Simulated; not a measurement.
# Single-point calculation of AlBH₃F

AlBH₃F, computed with RHF-CCSD(T), frozen core/def2-TZVPP.

The geometry comes from this level: PBE0-D4/def2-TZVP.

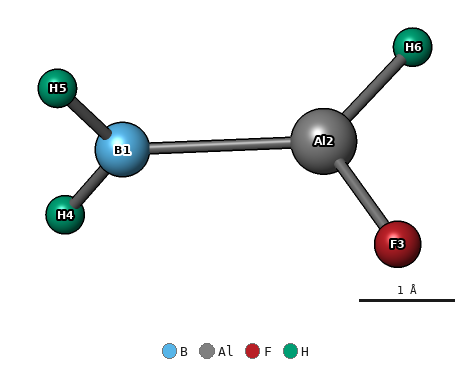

*The structure as given in the input (ball-and-stick view, seen at a tilt; atoms are numbered from 1 in the order of the input). Sticks mark near contacts.*

**The input**
```yaml
crystal:
  periodic: [false, false, false]
  atoms:
    - {symbol: B, position_ang: [-0.058300, -0.942442, -0.615160]}
    - {symbol: Al, position_ang: [0.157559, 0.757087, 0.635318]}
    - {symbol: F, position_ang: [-0.625516, 2.139937, 0.165646]}
    - {symbol: H, position_ang: [-0.937515, -1.743919, -0.468380]}
    - {symbol: H, position_ang: [0.697770, -1.180820, -1.514281]}
    - {symbol: H, position_ang: [0.990510, 0.858888, 1.980771]}
basis:
  gaussian: {orbitals: def2-TZVPP}
correlation: {method: ccsd_t}
```

Command:
```bash
dft run in.yaml --threads 2 --pin off --events-out ev --progress --plain --max-ram 4352MiB
```

**Log**
```
Functional definition: HF
  name "HF"
  cite "Fock, Z. Phys. 61, 126 (1930) doi:10.1007/BF01340294"
  parent pbe
  exchange = exact_x
  correlation = 0
876 factors; integrals over basis functions are off by at most 1.3e-3 eV
mean field evaluation 1: about -10008.2863 eV, gradient 3.2e1 eV
mean field evaluation 2: about -10008.2877 eV, gradient 3.2e1 eV
mean field evaluation 4: about -10010.4588 eV, gradient 2.3e0 eV
mean field evaluation 8: about -10010.4891 eV, gradient 1.1e-1 eV
mean field evaluation 16: about -10010.4871 eV, gradient 3.5e-1 eV
mean field -10010.48934040 eV, -367.8786979062 hartree, gradient 2.6e-6 eV, S^2 0.000000; 0 other end points of the search recorded, 0 dependent functions left out
7 core orbitals not correlated: weight in the atoms' cores, before any rotation towards them, 1.000 or more for the frozen orbitals, at most 0.000 for the correlated occupied ones
reference -10010.48934040 eV, -367.8786979062 hartree; 8, 8 occupied and 131, 131 virtual orbitals, 876 factors
second order -11.60055794 eV of doubles, -0.00000000 eV of singles
cycle   1  -11.99821349 eV  change   -4.0e-1 eV  update   8.2e-2
cycle   2  -12.31218208 eV  change   -3.1e-1 eV  update   2.6e-2
cycle   3  -12.40036965 eV  change   -8.8e-2 eV  update   1.5e-2
cycle   4  -12.39213534 eV  change    8.2e-3 eV  update   3.4e-3
cycle   5  -12.39119317 eV  change    9.4e-4 eV  update   1.5e-3
cycle   6  -12.39196116 eV  change   -7.7e-4 eV  update   4.9e-4
cycle   7  -12.39180655 eV  change    1.5e-4 eV  update   1.9e-4
cycle   8  -12.39172495 eV  change    8.2e-5 eV  update   7.5e-5
cycle   9  -12.39175780 eV  change   -3.3e-5 eV  update   3.2e-5
cycle  10  -12.39177575 eV  change   -1.8e-5 eV  update   1.3e-5
```

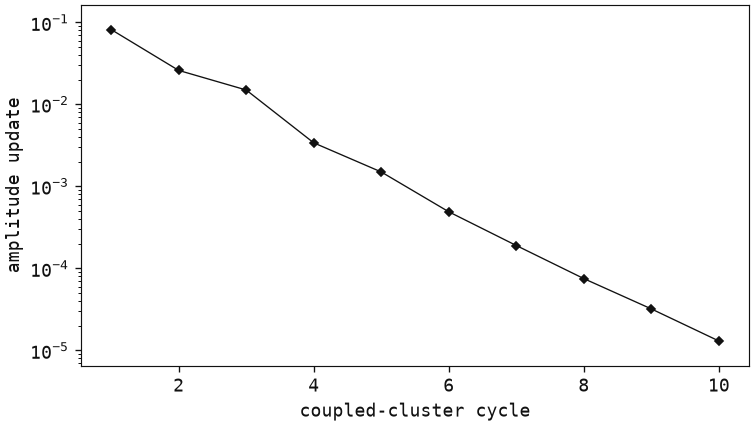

*Convergence of the coupled-cluster equations: amplitude update against the coupled-cluster cycle.*

The residual falls at every step.

```
perturbative correction -0.33508984 eV, -0.0123143243 hartree
Total energy: -10023.21620598 eV, -368.3464015898 hartree
```

**Key numbers**

| quantity | value |
| --- | --- |
| outcome | converged |
| total energy | −10023.2162 eV |
| mean-field energy | −10010.4893 eV |
| CCSD correlation | −12.3918 eV |
| (T) correction | −0.3351 eV |
| T1 diagnostic | 0.012 |
| SCF solution under orbital rotations | stable |
| hardware | 2 threads of Intel Xeon, 11 GiB of memory available, shared host |
| wall time | 8 s (CPU time 15 s) |
| peak memory | 0.99 GiB |
